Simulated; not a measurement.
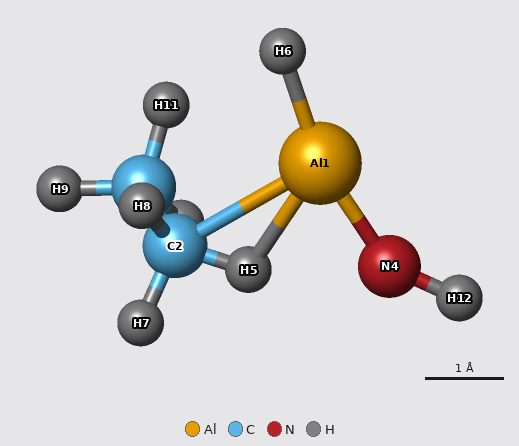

Figure 1. The starting structure (ball-and-stick view, seen at a tilt; atoms are numbered from 1 in the order of the input). Sticks mark near contacts. Bond lengths as drawn: Al–C 2.29 Å, Al–H 1.60 to 1.82 Å, Al–N 1.66 Å, C–C 1.53 Å, C–H 0.99 to 1.13 Å and H–N 0.99 Å.

# C₂H₈AlN: geometry relaxation (part 1 of 2)

The run: geometry relaxation of C₂H₈AlN. Method and program: RKS PBE0-D4/def2-TZVP.

The geometry is a transition state displaced along its imaginary mode. The reaction was set up to form C2–H5 and to break Al1–C2 and N4–H5 (atoms counted from 1 in the order of the input); sticks are drawn by distance alone. Figures and captions count atoms from 1; the log counts them from 0 in places.

**The input**
```yaml
crystal:
  periodic: [false, false, false]
  atoms:
    - {symbol: Al, position_ang: [-1.362314, -0.780530, 0.597924]}
    - {symbol: C, position_ang: [0.143233, 0.798305, -0.090249]}
    - {symbol: C, position_ang: [1.522929, 0.160784, 0.074628]}
    - {symbol: N, position_ang: [-1.837852, -0.957257, -0.979277]}
    - {symbol: H, position_ang: [-0.502249, 0.264202, -0.620825]}
    - {symbol: H, position_ang: [-1.154756, -0.936350, 2.177685]}
    - {symbol: H, position_ang: [0.158292, 1.656249, -0.762326]}
    - {symbol: H, position_ang: [-0.191339, 1.249189, 0.885484]}
    - {symbol: H, position_ang: [2.287619, 0.904454, 0.307453]}
    - {symbol: H, position_ang: [1.797843, -0.334570, -0.852124]}
    - {symbol: H, position_ang: [1.568117, -0.588903, 0.870432]}
    - {symbol: H, position_ang: [-2.429623, -1.435474, -1.608904]}
basis:
  gaussian: {orbitals: def2-TZVP}
hamiltonian: {xc: pbe0, dispersion: d4}
relax: {f_tol: 0.005, max_steps: 200}
```

Machine: 4 threads of Arm Neoverse V2, 23 GiB of memory available, shared host.

Launched with:
```bash
dft run in.yaml --threads 4 --pin off --events-out ev --progress --plain --max-ram 9574MiB
```

**Log**
```
Functional definition: PBE0
  name "PBE0"
  cite "Adamo & Barone, J. Chem. Phys. 110, 6158 (1999) doi:10.1063/1.478522"
  cite "Perdew, Burke & Ernzerhof, Phys. Rev. Lett. 77, 3865 (1996) doi:10.1103/PhysRevLett.77.3865"
  parent pbe
  parameter a = 0.25
  parameter kappa = 0.804
  parameter beta = 0.06672455060314922
  exchange = (1 - a)*pbe_x(kappa = kappa, mu = beta*pi^2/3) + a*exact_x
  correlation = pbe_c(beta = beta)
1146 factors; their error is unknown
mean field evaluation 1: about -10265.5765 eV, gradient 9.0e1 eV
mean field evaluation 2: about -10172.0407 eV, gradient 1.6e2 eV
mean field evaluation 4: about -10282.5304 eV, gradient 1.6e1 eV
mean field evaluation 8: about -10283.1494 eV, gradient 2.4e-1 eV
mean field evaluation 16: about -10283.1535 eV, gradient 5.6e-4 eV
mean field -10283.15350681 eV, -377.8989212033 hartree, gradient 2.6e-5 eV, S^2 0.000000; 0 other end points of the search recorded, 0 dependent functions left out
the calculation of the forces begins
reference -10283.15354120 eV, -377.8989224672 hartree; 20, 20 occupied and 158, 158 virtual orbitals, 1146 factors
relax step   1: F+E_penalty+E_count = -10283.32855359 eV  Δ(F+E_penalty+E_count) = +0.000e0 eV  max|allowed force component| = 4.026e0 eV/Å  Δτ_max = 0.0000 Å  (30 SCF iters, accepted)
these checks for a lower state are left out or cut short: starts, cluster_reference, orbital_swaps, neighbouring_geometries, increment
1146 factors; their error is unknown
mean field -10283.62066874 eV, -377.9160890877 hartree, gradient 2.2e-5 eV, S^2 0.000000; 0 other end points of the search recorded, 0 dependent functions left out
[... from here on the field's lines of each further geometry are left out, up to the last ...]
relax step   2: F+E_penalty+E_count = -10283.79241550 eV  Δ(F+E_penalty+E_count) = -4.639e-1 eV  max|allowed force component| = 1.247e0 eV/Å  Δτ_max = 0.1948 Å  (30 SCF iters, accepted)
relax step   3: F+E_penalty+E_count = -10283.89509215 eV  Δ(F+E_penalty+E_count) = -1.027e-1 eV  max|allowed force component| = 3.570e-1 eV/Å  Δτ_max = 0.1499 Å  (32 SCF iters, accepted)
relax step   4: F+E_penalty+E_count = -10283.90099069 eV  Δ(F+E_penalty+E_count) = -5.899e-3 eV  max|allowed force component| = 1.068e0 eV/Å  Δτ_max = 0.1393 Å  (32 SCF iters, accepted)
relax step   5: F+E_penalty+E_count = -10283.96339457 eV  Δ(F+E_penalty+E_count) = -6.240e-2 eV  max|allowed force component| = 6.554e-1 eV/Å  Δτ_max = 0.1916 Å  (32 SCF iters, accepted)
relax step   6: F+E_penalty+E_count = -10283.95129786 eV  Δ(F+E_penalty+E_count) = +1.210e-2 eV  max|allowed force component| = 3.460e-1 eV/Å  Δτ_max = 0.1714 Å  (33 SCF iters, rejected (line search))
relax step   7: F+E_penalty+E_count = -10283.98523515 eV  Δ(F+E_penalty+E_count) = -2.184e-2 eV  max|allowed force component| = 1.431e-1 eV/Å  Δτ_max = 0.0846 Å  (31 SCF iters, accepted)
relax step   8: F+E_penalty+E_count = -10283.98716882 eV  Δ(F+E_penalty+E_count) = -1.934e-3 eV  max|allowed force component| = 1.178e-1 eV/Å  Δτ_max = 0.0497 Å  (33 SCF iters, accepted)
relax step   9: F+E_penalty+E_count = -10283.98850102 eV  Δ(F+E_penalty+E_count) = -1.332e-3 eV  max|allowed force component| = 7.411e-2 eV/Å  Δτ_max = 0.0334 Å  (32 SCF iters, accepted)
relax step  10: F+E_penalty+E_count = -10283.98853915 eV  Δ(F+E_penalty+E_count) = -3.813e-5 eV  max|allowed force component| = 1.574e-1 eV/Å  Δτ_max = 0.0374 Å  (33 SCF iters, accepted)
relax step  11: F+E_penalty+E_count = -10283.99094630 eV  Δ(F+E_penalty+E_count) = -2.407e-3 eV  max|allowed force component| = 1.058e-1 eV/Å  Δτ_max = 0.0339 Å  (33 SCF iters, accepted)
relax step  12: F+E_penalty+E_count = -10283.99326746 eV  Δ(F+E_penalty+E_count) = -2.321e-3 eV  max|allowed force component| = 2.208e-1 eV/Å  Δτ_max = 0.1761 Å  (32 SCF iters, accepted)
relax step  13: F+E_penalty+E_count = -10283.99902762 eV  Δ(F+E_penalty+E_count) = -5.760e-3 eV  max|allowed force component| = 2.583e-1 eV/Å  Δτ_max = 0.1470 Å  (32 SCF iters, accepted)
relax step  14: F+E_penalty+E_count = -10283.99803632 eV  Δ(F+E_penalty+E_count) = +9.913e-4 eV  max|allowed force component| = 4.447e-1 eV/Å  Δτ_max = 0.0637 Å  (32 SCF iters, rejected (line search))
relax step  15: F+E_penalty+E_count = -10284.00164859 eV  Δ(F+E_penalty+E_count) = -2.621e-3 eV  max|allowed force component| = 7.966e-2 eV/Å  Δτ_max = 0.0309 Å  (32 SCF iters, accepted)
relax step  16: F+E_penalty+E_count = -10284.00056007 eV  Δ(F+E_penalty+E_count) = +1.089e-3 eV  max|allowed force component| = 1.737e-1 eV/Å  Δτ_max = 0.0566 Å  (31 SCF iters, rejected (line search))
relax step  17: F+E_penalty+E_count = -10284.00245855 eV  Δ(F+E_penalty+E_count) = -8.100e-4 eV  max|allowed force component| = 7.060e-2 eV/Å  Δτ_max = 0.0283 Å  (32 SCF iters, accepted)
relax step  18: F+E_penalty+E_count = -10284.00377752 eV  Δ(F+E_penalty+E_count) = -1.319e-3 eV  max|allowed force component| = 2.151e-1 eV/Å  Δτ_max = 0.0487 Å  (31 SCF iters, accepted)
relax step  19: F+E_penalty+E_count = -10284.00444143 eV  Δ(F+E_penalty+E_count) = -6.639e-4 eV  max|allowed force component| = 3.853e-1 eV/Å  Δτ_max = 0.0731 Å  (31 SCF iters, accepted)
relax step  20: F+E_penalty+E_count = -10284.00595975 eV  Δ(F+E_penalty+E_count) = -1.518e-3 eV  max|allowed force component| = 2.077e-1 eV/Å  Δτ_max = 0.0297 Å  (30 SCF iters, accepted)
relax step  21: F+E_penalty+E_count = -10284.01201545 eV  Δ(F+E_penalty+E_count) = -6.056e-3 eV  max|allowed force component| = 2.386e-1 eV/Å  Δτ_max = 0.1077 Å  (32 SCF iters, accepted)
relax step  22: F+E_penalty+E_count = -10284.01354382 eV  Δ(F+E_penalty+E_count) = -1.528e-3 eV  max|allowed force component| = 9.285e-2 eV/Å  Δτ_max = 0.0563 Å  (32 SCF iters, accepted)
relax step  23: F+E_penalty+E_count = -10284.01372983 eV  Δ(F+E_penalty+E_count) = -1.860e-4 eV  max|allowed force component| = 1.870e-1 eV/Å  Δτ_max = 0.0526 Å  (32 SCF iters, accepted)
relax step  24: F+E_penalty+E_count = -10283.97216354 eV  Δ(F+E_penalty+E_count) = +4.157e-2 eV  max|allowed force component| = 1.488e0 eV/Å  Δτ_max = 0.1948 Å  (32 SCF iters, rejected (line search))
relax step  25: F+E_penalty+E_count = -10284.01451861 eV  Δ(F+E_penalty+E_count) = -7.888e-4 eV  max|allowed force component| = 5.108e-2 eV/Å  Δτ_max = 0.0703 Å  (32 SCF iters, accepted)
relax step  26: F+E_penalty+E_count = -10284.01444795 eV  Δ(F+E_penalty+E_count) = +7.066e-5 eV  max|allowed force component| = 1.042e-1 eV/Å  Δτ_max = 0.0583 Å  (31 SCF iters, rejected (line search))
relax step  27: F+E_penalty+E_count = -10284.01548012 eV  Δ(F+E_penalty+E_count) = -9.615e-4 eV  max|allowed force component| = 1.401e-2 eV/Å  Δτ_max = 0.0282 Å  (32 SCF iters, accepted)
relax step  28: F+E_penalty+E_count = -10284.01561215 eV  Δ(F+E_penalty+E_count) = -1.320e-4 eV  max|allowed force component| = 1.275e-1 eV/Å  Δτ_max = 0.0353 Å  (32 SCF iters, accepted)
relax step  29: F+E_penalty+E_count = -10284.01577796 eV  Δ(F+E_penalty+E_count) = -1.658e-4 eV  max|allowed force component| = 1.428e-2 eV/Å  Δτ_max = 0.0198 Å  (33 SCF iters, accepted)
relax step  30: F+E_penalty+E_count = -10284.01583550 eV  Δ(F+E_penalty+E_count) = -5.754e-5 eV  max|allowed force component| = 5.470e-3 eV/Å  Δτ_max = 0.0103 Å  (33 SCF iters, accepted)
relax step  31: F+E_penalty+E_count = -10284.01585704 eV  Δ(F+E_penalty+E_count) = -2.155e-5 eV  max|allowed force component| = 2.258e-3 eV/Å  Δτ_max = 0.0086 Å  (33 SCF iters, accepted)
relax step  32: F+E_penalty+E_count = -10284.01588655 eV  Δ(F+E_penalty+E_count) = -2.951e-5 eV  max|allowed force component| = 3.379e-3 eV/Å  Δτ_max = 0.0099 Å  (33 SCF iters, accepted)
relax step  33: F+E_penalty+E_count = -10284.01596391 eV  Δ(F+E_penalty+E_count) = -7.736e-5 eV  max|allowed force component| = 1.856e-2 eV/Å  Δτ_max = 0.0413 Å  (32 SCF iters, accepted)
relax step  34: F+E_penalty+E_count = -10284.01603087 eV  Δ(F+E_penalty+E_count) = -6.696e-5 eV  max|allowed force component| = 2.901e-2 eV/Å  Δτ_max = 0.0365 Å  (32 SCF iters, accepted)
relax step  35: F+E_penalty+E_count = -10284.01610047 eV  Δ(F+E_penalty+E_count) = -6.959e-5 eV  max|allowed force component| = 3.167e-2 eV/Å  Δτ_max = 0.0275 Å  (32 SCF iters, accepted)
relax step  36: F+E_penalty+E_count = -10284.01617213 eV  Δ(F+E_penalty+E_count) = -7.166e-5 eV  max|allowed force component| = 3.599e-2 eV/Å  Δτ_max = 0.0350 Å  (32 SCF iters, accepted)
relax step  37: F+E_penalty+E_count = -10284.01623845 eV  Δ(F+E_penalty+E_count) = -6.632e-5 eV  max|allowed force component| = 3.201e-2 eV/Å  Δτ_max = 0.0208 Å  (31 SCF iters, accepted)
relax step  38: F+E_penalty+E_count = -10284.01631884 eV  Δ(F+E_penalty+E_count) = -8.040e-5 eV  max|allowed force component| = 2.333e-2 eV/Å  Δτ_max = 0.0275 Å  (32 SCF iters, accepted)
relax step  39: F+E_penalty+E_count = -10284.01637130 eV  Δ(F+E_penalty+E_count) = -5.246e-5 eV  max|allowed force component| = 1.082e-2 eV/Å  Δτ_max = 0.0313 Å  (31 SCF iters, accepted)
relax step  40: F+E_penalty+E_count = -10284.01638632 eV  Δ(F+E_penalty+E_count) = -1.501e-5 eV  max|allowed force component| = 5.144e-3 eV/Å  Δτ_max = 0.0223 Å  (31 SCF iters, accepted)
the calculation of the forces begins
reference -10283.84435736 eV, -377.9243094927 hartree; 20, 20 occupied and 158, 158 virtual orbitals, 1146 factors
relax step  41: F+E_penalty+E_count = -10284.01638889 eV  Δ(F+E_penalty+E_count) = -2.569e-6 eV  max|allowed force component| = 3.689e-3 eV/Å  Δτ_max = 0.0057 Å  (33 SCF iters, accepted)
1146 factors; their error is unknown
mean field evaluation 320: about -10283.8443 eV, gradient 2.4e-3 eV
```

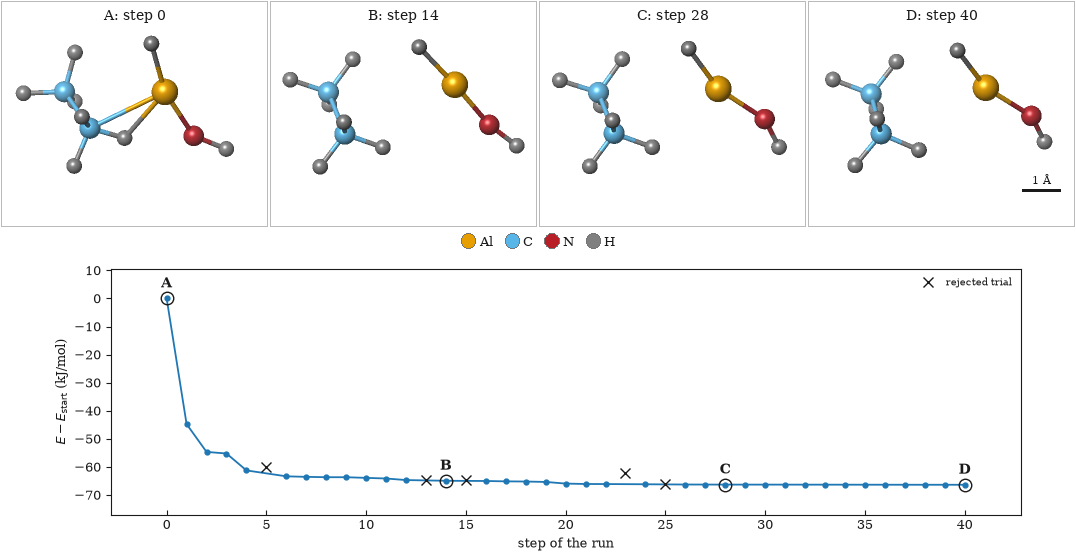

Figure 2. Frames of the relaxation (ball-and-stick view, seen at a tilt) above the curves, on which the letters mark them (the first geometry is step 0 here and step 1 in the log).

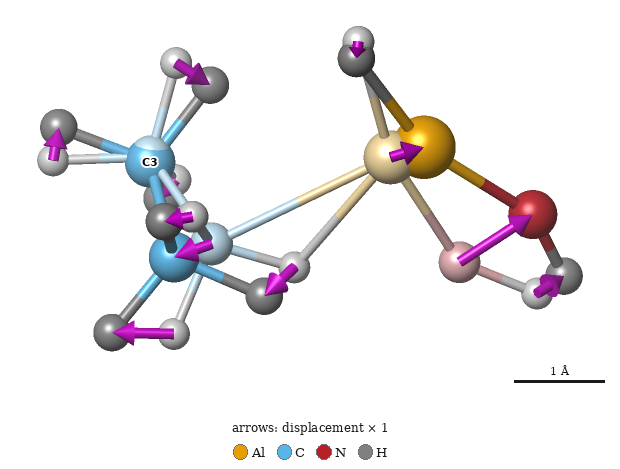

Figure 3. Start (faint) and end (solid) with the displacements as pink arrows, at true length (ball-and-stick view, seen at a tilt). The two geometries are laid on each other by the best rigid fit. The atom that moves furthest after the best rigid fit is N4 (0.98 Å). By element the largest moves are N 0.98 Å, H 0.69 Å, C 0.45 Å, Al 0.39 Å. Among the contacts that change: Al1–C2 2.288 → 3.079 Å, Al1–H5 1.821 → 2.498 Å, C2–H5 0.992 → 1.101 Å, Al1–H6 1.601 → 1.561 Å. Bonds break: Al1–C2 (2.29 → 3.08 Å). Among the angles that change: H5–C2–H8 119.1° → 108.8°, H5–C2–H7 95.9° → 105.5°, Al1–N4–H12 146.2° → 152.1°. Over 40 geometry steps the energy falls by 66.4 kJ/mol. The largest force component goes from 4 to 0.0037 eV/Å. The line search rejected the trial steps at points 5, 13, 15, 23, 25 (counted from 0) and went back. (Atoms are counted from 1 in the order of the input.)

```
mean field -10283.84432220 eV, -377.9243082010 hartree, gradient 9.9e-6 eV, S^2 0.000000; 1 other end points of the search recorded, 0 dependent functions left out
the calculation of the forces begins
reference -10283.84435736 eV, -377.9243094927 hartree; 20, 20 occupied and 158, 158 virtual orbitals, 1146 factors
Total energy: -10284.01642404 eV, -377.9306328266 hartree
Atom 0 at    -1.603013    -1.073580     0.585661 Å, force    -0.002560    -0.002565    -0.001912 eV/Å
Atom 1 at     0.385804     1.179522    -0.081737 Å, force    -0.000109     0.001168     0.000493 eV/Å
Atom 2 at     1.519840     0.175513     0.026244 Å, force     0.000568    -0.000996    -0.000439 eV/Å
Atom 3 at    -2.330248    -1.750270    -0.707052 Å, force     0.003454     0.003240    -0.000883 eV/Å
Atom 4 at    -0.464191     0.773515    -0.651151 Å, force     0.000240    -0.000209    -0.000152 eV/Å
Atom 5 at    -1.235358    -0.752554     2.068894 Å, force    -0.000159    -0.000030    -0.000842 eV/Å
Atom 6 at     0.696273     2.077041    -0.621439 Å, force    -0.000040     0.000155    -0.000490 eV/Å
Atom 7 at     0.029389     1.501045     0.900704 Å, force     0.000130    -0.000143     0.000170 eV/Å
Atom 8 at     2.378461     0.604958     0.546224 Å, force    -0.000591     0.000219     0.000013 eV/Å
Atom 9 at     1.851793    -0.155623    -0.959188 Å, force    -0.000211     0.000273     0.000152 eV/Å
Atom 10 at     1.230159    -0.721027     0.585932 Å, force     0.000030    -0.000367     0.000202 eV/Å
Atom 11 at    -2.459010    -1.858442    -1.693192 Å, force    -0.000753    -0.000746     0.003689 eV/Å
Dipole moment:     0.512428     0.467542     0.267700 e Å
```

**Trajectory as extended XYZ (Å, eV, eV/Å), 18 of the 41 frames kept, from step=1 to step=41**
```
12
Properties=species:S:1:pos:R:3:forces:R:3 step=1 energy=-10283.32855
Al   -1.3623   -0.7805    0.5979   -0.4206  -0.4548   0.4615
C     0.1432    0.7983   -0.0902    4.0262   3.6511   3.7432
C     1.5229    0.1608    0.0746   -0.0635   0.1388  -0.1232
N    -1.8379   -0.9573   -0.9793    0.0996   0.0944   0.0929
H    -0.5022    0.2642   -0.6208   -3.1894  -2.7803  -2.7414
H    -1.1548   -0.9364    2.1777    0.0646   0.1404  -0.3425
H     0.1583    1.6562   -0.7623    0.2336   0.2441   0.0214
H    -0.1913    1.2492    0.8855   -0.0637  -0.4073  -0.6714
H     2.2876    0.9045    0.3075   -0.0519   0.0182  -0.0155
H     1.7978   -0.3346   -0.8521    0.1237  -0.0980  -0.1323
H     1.5681   -0.5889    0.8704   -0.1557  -0.0036  -0.0023
H    -2.4296   -1.4355   -1.6089   -0.6029  -0.5429  -0.2905
12
Properties=species:S:1:pos:R:3:forces:R:3 step=3 energy=-10283.89509
Al   -1.4232   -0.8011    0.5203   -0.3570  -0.3387  -0.0785
C     0.2273    0.8808   -0.0695    0.1491   0.3159  -0.1420
C     1.5697    0.1856    0.0962    0.0274  -0.0366   0.0275
N    -2.0111   -1.1055   -1.0022    0.0204   0.0405  -0.0157
H    -0.4663    0.3137   -0.7412    0.0325   0.0163   0.0473
H    -1.0781   -0.8207    2.0587    0.0436   0.0473  -0.0555
H     0.3105    1.8107   -0.6465    0.0250  -0.0874   0.1214
H    -0.2099    1.1858    0.8950    0.0096  -0.0531  -0.1218
H     2.3343    0.8858    0.4464   -0.0692  -0.0902  -0.0098
H     1.8974   -0.2370   -0.8579    0.0061   0.0489   0.0980
H     1.5201   -0.6355    0.8231    0.0132   0.0807  -0.0968
H    -2.6707   -1.6623   -1.5227    0.0992   0.0564   0.2259
```
